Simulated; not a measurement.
# GaN: biaxial against axial strain, part 2 of 3

Aim: for GaN, strain the cell in the xy plane and along z independently.

DFT PBE, scalar-relativistic, plane waves, PAW. The steps go on from the part before.

### Step 13. Point p = -0.080, q = 0.040

input.yaml reads:

```yaml
crystal:
  lattice:
    - [0.0, 2.0732205589, 2.3436406318]
    - [2.0732205589, 0.0, 2.3436406318]
    - [2.0732205589, 2.0732205589, 0.0]
  atoms:
    - { symbol: Ga, position: [0.0, 0.0, 0.0] }
    - { symbol: "N", position: [0.75, 0.75, 0.75] }
basis:
  ecutwfc: 420
kpoints:
  mp_grid: { grid: [10, 10, 10] }
hamiltonian:
  xc: pbe
scf:
  occupations: { method: gaussian, width: 0.05 }
output:
  forces: true
  stress: true
  eigenvalues: true
```

Run with:

```bash
> dft run input.yaml --threads 1 --pin off --max-ram 2560MiB --backend cpu --events-out ev --progress --plain --runs-dir out
```

The log of the run, cut to the lines that bear on the results:

```text
[...]
SCF converged after 6 iterations
Free energy (F): -4167.480871 eV
[...]
E sigma→0 (E₀):  -4167.480871 eV
Fermi energy:    13.097095 eV
[...]
--- Forces (eV/Å), atoms counted from 1 ---
  atom   1  Ga    -0.00000000     0.00000000     0.00000000
  atom   2  N      0.00000000     0.00000000     0.00000000
[...]
--- Stress (GPa, compression-positive) ---
       41.969543      -0.000000      -0.000000
        0.000000      41.969543       0.000000
       -0.000000       0.000000      23.612498
  P = ⅓ Tr σ = 35.8505 GPa (358.505 kbar)
--- Band table (eV; the first three rows and the last of 102) ---
  k-point 0: bands = ["-5.3452", "-2.0940", "-1.9145", "-1.9145", "-1.5499", "-1.5149", "11.2132", "11.9789", "11.9789", "14.2145", "22.8677", "22.8677", "23.1441"]
[...]
```

Run time: 2 s. Hardware: 1 thread of Intel Xeon Platinum 8375C at 2.90GHz (Ice Lake), shared host; peak memory 0.37 GiB.

### Step 14. Point p = -0.040, q = -0.080

input.yaml: that of step 13 with these lines changed.

```diff
@@ -2,5 +2,5 @@
   lattice:
-    - [0.0, 2.0732205589, 2.3436406318]
-    - [2.0732205589, 0.0, 2.3436406318]
-    - [2.0732205589, 2.0732205589, 0.0]
+    - [0.0, 2.1633605832, 2.0732205589]
+    - [2.1633605832, 0.0, 2.0732205589]
+    - [2.1633605832, 2.1633605832, 0.0]
   atoms:
```

Run with:

```bash
> dft run input.yaml --threads 1 --pin off --max-ram 2560MiB --backend cpu --events-out ev --progress --plain --runs-dir out
```

The log of the run, cut to the lines that bear on the results:

```text
[...]
SCF converged after 6 iterations
Free energy (F): -4167.355721 eV
[...]
E sigma→0 (E₀):  -4167.355721 eV
Fermi energy:    13.846222 eV
[...]
--- Forces (eV/Å), atoms counted from 1 ---
  atom   1  Ga    -0.00000000    -0.00000000     0.00000000
  atom   2  N      0.00000000    -0.00000000     0.00000000
[...]
--- Stress (GPa, compression-positive) ---
       49.143792       0.000000       0.000000
       -0.000000      49.143792       0.000000
        0.000000       0.000000      52.292596
  P = ⅓ Tr σ = 50.1934 GPa (501.934 kbar)
--- Band table (eV; the first three rows and the last of 102) ---
  k-point 0: bands = ["-5.0878", "-1.4006", "-1.4006", "-1.3448", "-0.8720", "-0.8551", "12.3336", "12.3336", "12.5281", "15.1644", "23.7114", "23.8099", "23.8099"]
[...]
```

It took 2 s on 1 thread of Intel Xeon Platinum 8375C at 2.90GHz (Ice Lake), shared host; peak memory 0.36 GiB.

### Step 15. At p = -0.040, q = 0.000

input.yaml: that of step 14 with these lines changed.

```diff
@@ -2,4 +2,4 @@
   lattice:
-    - [0.0, 2.1633605832, 2.0732205589]
-    - [2.1633605832, 0.0, 2.0732205589]
+    - [0.0, 2.1633605832, 2.2535006075]
+    - [2.1633605832, 0.0, 2.2535006075]
     - [2.1633605832, 2.1633605832, 0.0]
```

Run with:

```bash
> dft run input.yaml --threads 1 --pin off --max-ram 2560MiB --backend cpu --events-out ev --progress --plain --runs-dir out
```

The log of the run, cut to the lines that bear on the results:

```text
[...]
SCF converged after 6 iterations
Free energy (F): -4167.734897 eV
[...]
E sigma→0 (E₀):  -4167.734897 eV
Fermi energy:    12.101441 eV
[...]
--- Forces (eV/Å), atoms counted from 1 ---
  atom   1  Ga     0.00000000    -0.00000000     0.00000000
  atom   2  N     -0.00000000    -0.00000000    -0.00000000
[...]
--- Stress (GPa, compression-positive) ---
       25.393476       0.000000      -0.000000
       -0.000000      25.393476      -0.000000
       -0.000000      -0.000000      20.354936
  P = ⅓ Tr σ = 23.7140 GPa (237.140 kbar)
--- Band table (eV; the first three rows and the last of 102) ---
  k-point 0: bands = ["-5.7112", "-2.6825", "-2.6310", "-2.6310", "-2.2466", "-2.2388", "10.8070", "11.0191", "11.0191", "13.1830", "21.7555", "21.7555", "21.8580"]
[...]
```

It took 2.1 s on 1 thread of Intel Xeon Platinum 8375C at 2.90GHz (Ice Lake), shared host; peak memory 0.37 GiB.

### Step 16. p = -0.040, q = 0.080

input.yaml: that of step 15 with these lines changed.

```diff
@@ -2,4 +2,4 @@
   lattice:
-    - [0.0, 2.1633605832, 2.2535006075]
-    - [2.1633605832, 0.0, 2.2535006075]
+    - [0.0, 2.1633605832, 2.4337806561]
+    - [2.1633605832, 0.0, 2.4337806561]
     - [2.1633605832, 2.1633605832, 0.0]
@@ -20 +20,5 @@
   eigenvalues: true
+  write_density: true
+  write_potential: true
+  elf: true
+  volumetric_format: npy
```

Run with:

```bash
> dft run input.yaml --threads 1 --pin off --max-ram 2560MiB --backend cpu --events-out ev --progress --plain --runs-dir out
```

The log of the run, cut to the lines that bear on the results:

```text
[...]
SCF converged after 6 iterations
Free energy (F): -4167.799271 eV
[...]
E sigma→0 (E₀):  -4167.799271 eV
Fermi energy:    10.678334 eV
[...]
--- Forces (eV/Å), atoms counted from 1 ---
  atom   1  Ga     0.00000000     0.00000000     0.00000000
  atom   2  N     -0.00000000    -0.00000000     0.00000000
[...]
--- Stress (GPa, compression-positive) ---
       11.255634      -0.000000      -0.000000
       -0.000000      11.255634      -0.000000
       -0.000000      -0.000000      -7.387100
  P = ⅓ Tr σ = 5.0414 GPa (50.414 kbar)
--- Band table (eV; the first three rows and the last of 102) ---
  k-point 0: bands = ["-6.2205", "-3.8871", "-3.7471", "-3.7471", "-3.4885", "-3.4865", "9.2692", "9.9492", "9.9492", "11.4063", "20.0503", "20.0503", "20.3404"]
[...]
```

Wall time 4.7 s (1 thread of Intel Xeon Platinum 8375C at 2.90GHz (Ice Lake), shared host); peak memory 0.38 GiB.

The maps below are laid out on this run's own conventional cell (a, b, c = 3.059, 3.059, 4.868 Å).

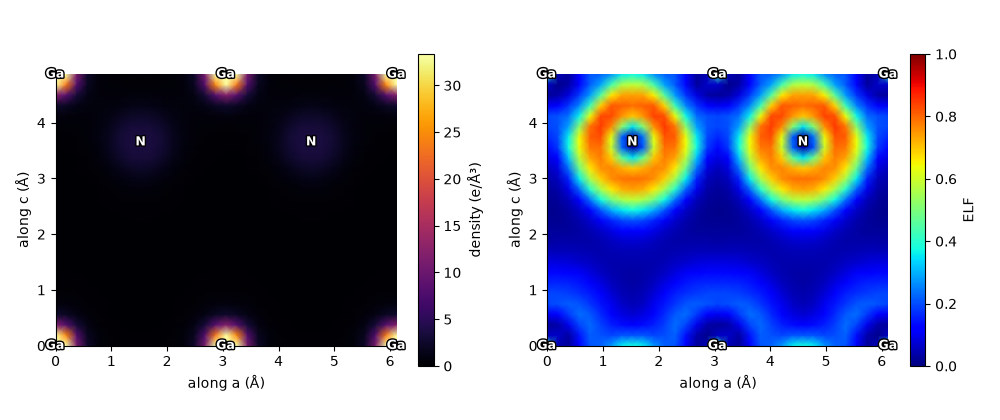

Density (left) and ELF (right) in a lattice plane of the grid's cell (edges 3.06 and 4.87 Å, at 0.000 of the third edge), which holds Ga and N. Only atoms in the plane are labelled; the density scale stops at 33.36 e/Å³. Both are smooth fields of the valence electrons: close to the nuclei they are not physical.

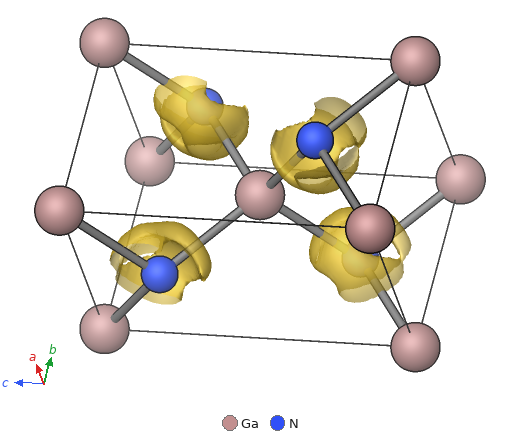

Surface of ELF = 0.79, drawn in one cell.

The highest ELF values outside the cores: 0.85 on the N–Ga line, 0.6 Å from N.

### Step 17. p = 0.000, q = -0.040

input.yaml reads:

```yaml
crystal:
  lattice:
    - [0.0, 2.2535006075, 2.1633605832]
    - [2.2535006075, 0.0, 2.1633605832]
    - [2.2535006075, 2.2535006075, 0.0]
  atoms:
    - { symbol: Ga, position: [0.0, 0.0, 0.0] }
    - { symbol: "N", position: [0.75, 0.75, 0.75] }
basis:
  ecutwfc: 420
kpoints:
  mp_grid: { grid: [10, 10, 10] }
hamiltonian:
  xc: pbe
scf:
  occupations: { method: gaussian, width: 0.05 }
output:
  forces: true
  stress: true
  eigenvalues: true
```

Run with:

```bash
> dft run input.yaml --threads 1 --pin off --max-ram 2560MiB --backend cpu --events-out ev --progress --plain --runs-dir out
```

The log of the run, cut to the lines that bear on the results:

```text
Warning: RAYON_NUM_THREADS=1 ignored (pool sized by the plan → 1); use --threads N
[...]
[... 4 set-up lines as earlier in the session ...]
[...]
Crystal: 2 atoms, lattice volume = 21.972 Å³
[...]
  atom   1  Ga    -0.00000000     0.00000000    -0.00000000
  atom   2  N      0.00000000     0.00000000    -0.00000000
[...]
--- Stress (GPa, compression-positive) ---
       12.117121       0.000000       0.000000
        0.000000      12.117121       0.000000
        0.000000       0.000000      16.346524
  P = ⅓ Tr σ = 13.5269 GPa (135.269 kbar)
--- Band table (eV; the first three rows and the last of 102) ---
  k-point 0: bands = ["-5.9997", "-3.2643", "-3.2643", "-3.2202", "-2.8943", "-2.8891", "10.2256", "10.2256", "10.4036", "12.2591", "20.7938", "20.9027", "20.9027"]
[...]
```

Run time: 2 s. Hardware: 1 thread of Intel Xeon Platinum 8375C at 2.90GHz (Ice Lake), shared host; peak memory 0.36 GiB.

### Step 18. At p = 0.000, q = 0.040

input.yaml: that of step 17 with these lines changed.

```diff
@@ -2,4 +2,4 @@
   lattice:
-    - [0.0, 2.2535006075, 2.1633605832]
-    - [2.2535006075, 0.0, 2.1633605832]
+    - [0.0, 2.2535006075, 2.3436406318]
+    - [2.2535006075, 0.0, 2.3436406318]
     - [2.2535006075, 2.2535006075, 0.0]
```

Run with:

```bash
> dft run input.yaml --threads 1 --pin off --max-ram 2560MiB --backend cpu --events-out ev --progress --plain --runs-dir out
```

The log of the run, cut to the lines that bear on the results:

```text
[...]
SCF converged after 6 iterations
Free energy (F): -4167.896343 eV
[...]
E sigma→0 (E₀):  -4167.896343 eV
Fermi energy:    9.828469 eV
[...]
--- Forces (eV/Å), atoms counted from 1 ---
  atom   1  Ga    -0.00000000     0.00000000     0.00000000
  atom   2  N      0.00000000     0.00000000     0.00000000
[...]
--- Stress (GPa, compression-positive) ---
       -0.298923      -0.000000       0.000000
       -0.000000      -0.298923       0.000000
       -0.000000       0.000000      -5.563398
  P = ⅓ Tr σ = -2.0537 GPa (-20.537 kbar)
--- Band table (eV; the first three rows and the last of 102) ---
  k-point 0: bands = ["-6.5368", "-4.4215", "-4.3809", "-4.3809", "-4.1167", "-4.1157", "8.9381", "9.1298", "9.1298", "10.5259", "19.1051", "19.1051", "19.2116"]
[...]
```

It took 2.8 s on 1 thread of Intel Xeon Platinum 8375C at 2.90GHz (Ice Lake), shared host; peak memory 0.38 GiB.

### Step 19. At p = 0.040, q = -0.080

input.yaml: that of step 18 with these lines changed.

```diff
@@ -2,5 +2,5 @@
   lattice:
-    - [0.0, 2.2535006075, 2.3436406318]
-    - [2.2535006075, 0.0, 2.3436406318]
-    - [2.2535006075, 2.2535006075, 0.0]
+    - [0.0, 2.3436406318, 2.0732205589]
+    - [2.3436406318, 0.0, 2.0732205589]
+    - [2.3436406318, 2.3436406318, 0.0]
   atoms:
@@ -20 +20,5 @@
   eigenvalues: true
+  write_density: true
+  write_potential: true
+  elf: true
+  volumetric_format: npy
```

Run with:

```bash
> dft run input.yaml --threads 1 --pin off --max-ram 2560MiB --backend cpu --events-out ev --progress --plain --runs-dir out
```

The log of the run, cut to the lines that bear on the results:

```text
[...]
SCF converged after 6 iterations
Free energy (F): -4167.824131 eV
[...]
E sigma→0 (E₀):  -4167.824131 eV
Fermi energy:    10.733833 eV
[...]
--- Forces (eV/Å), atoms counted from 1 ---
  atom   1  Ga    -0.00000000     0.00000000    -0.00000000
  atom   2  N      0.00000000    -0.00000000     0.00000000
[...]
--- Stress (GPa, compression-positive) ---
        1.218119      -0.000000       0.000000
       -0.000000       1.218119       0.000000
       -0.000000       0.000000      12.195971
  P = ⅓ Tr σ = 4.8774 GPa (48.774 kbar)
--- Band table (eV; the first three rows and the last of 102) ---
  k-point 0: bands = ["-6.2201", "-3.8190", "-3.8190", "-3.7057", "-3.4822", "-3.4713", "9.5711", "9.5711", "10.0274", "11.4403", "19.9510", "20.2886", "20.2886"]
[...]
```

It took 4.5 s on 1 thread of Intel Xeon Platinum 8375C at 2.90GHz (Ice Lake), shared host; peak memory 0.38 GiB.

Axes a, b and c in the maps are those of this run's conventional cell (a, b, c = 3.314, 3.314, 4.146 Å).

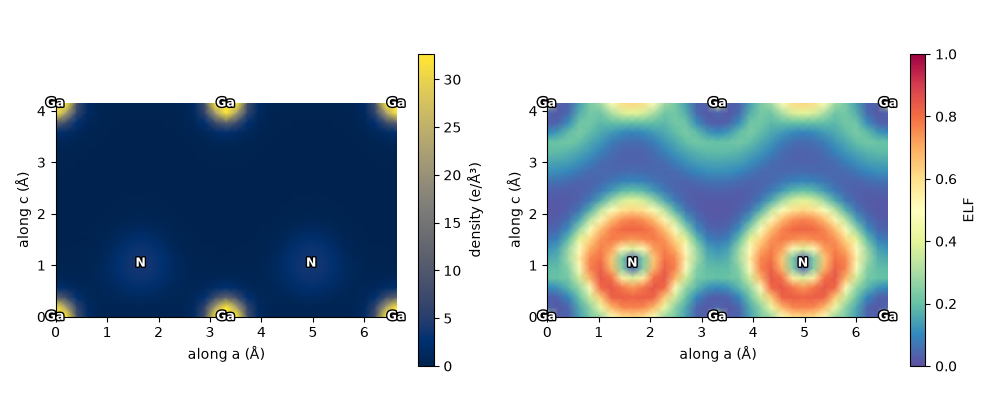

Density (left) and ELF (right) in a lattice plane of the grid's cell (edges 3.31 and 4.15 Å, at 0.000 of the third edge), which holds Ga and N. Only atoms in the plane are labelled; the density scale stops at 32.66 e/Å³. Both are smooth fields of the valence electrons: close to the nuclei they are not physical.

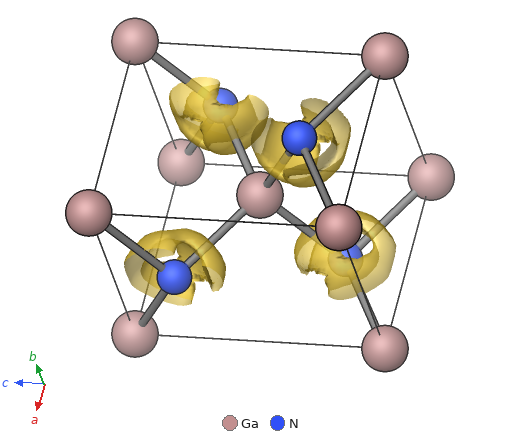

Surface of ELF = 0.79, drawn in one cell.

Maxima of ELF outside the ion cores: 0.85 on the N–Ga line, 0.7 Å from N.

### Step 20. At p = 0.040, q = 0.000

input.yaml: that of step 19 with these lines changed.

```diff
@@ -2,4 +2,4 @@
   lattice:
-    - [0.0, 2.3436406318, 2.0732205589]
-    - [2.3436406318, 0.0, 2.0732205589]
+    - [0.0, 2.3436406318, 2.2535006075]
+    - [2.3436406318, 0.0, 2.2535006075]
     - [2.3436406318, 2.3436406318, 0.0]
```

Run with:

```bash
> dft run input.yaml --threads 1 --pin off --max-ram 2560MiB --backend cpu --events-out ev --progress --plain --runs-dir out
```

The log of the run, cut to the lines that bear on the results:

```text
[...]
SCF converged after 6 iterations
Free energy (F): -4167.867166 eV
[...]
E sigma→0 (E₀):  -4167.867166 eV
Fermi energy:    9.164723 eV
[...]
--- Forces (eV/Å), atoms counted from 1 ---
  atom   1  Ga    -0.00000000     0.00000000     0.00000000
  atom   2  N      0.00000000     0.00000000    -0.00000000
[...]
--- Stress (GPa, compression-positive) ---
       -9.403717       0.000000      -0.000000
        0.000000      -9.403717       0.000000
       -0.000000       0.000000      -4.896676
  P = ⅓ Tr σ = -7.9014 GPa (-79.014 kbar)
--- Band table (eV; the first three rows and the last of 102) ---
  k-point 0: bands = ["-6.7876", "-4.9492", "-4.9492", "-4.9140", "-4.6932", "-4.6914", "8.4500", "8.4500", "8.6127", "9.7167", "18.2616", "18.3739", "18.3739"]
[...]
```

It took 5 s on 1 thread of Intel Xeon Platinum 8375C at 2.90GHz (Ice Lake), shared host; peak memory 0.38 GiB.

Axes a, b and c in the maps are those of this run's conventional cell (a, b, c = 3.314, 3.314, 4.507 Å).

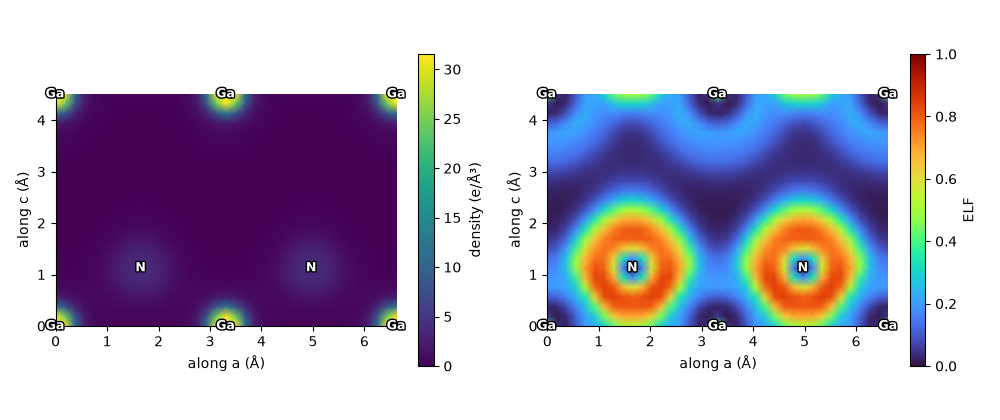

Density (left) and ELF (right) in a lattice plane of the grid's cell (edges 3.31 and 4.51 Å, at 0.000 of the third edge), which holds Ga and N. Only atoms in the plane are labelled; the density scale stops at 31.54 e/Å³. Both are smooth fields of the valence electrons: close to the nuclei they are not physical.

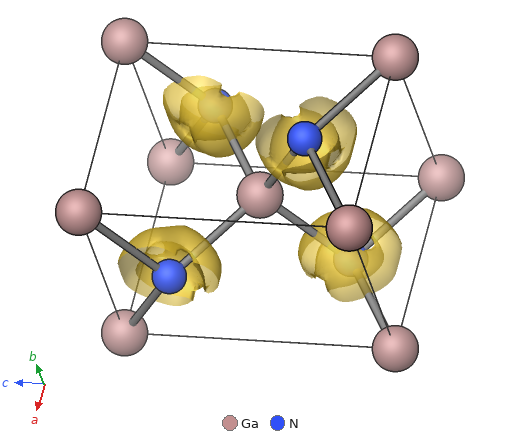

Surface of ELF = 0.78, drawn in one cell.

The highest ELF values outside the cores: 0.84 in the shell around N, 0.7 Å from N.

(Continued in part 3 of 3.)
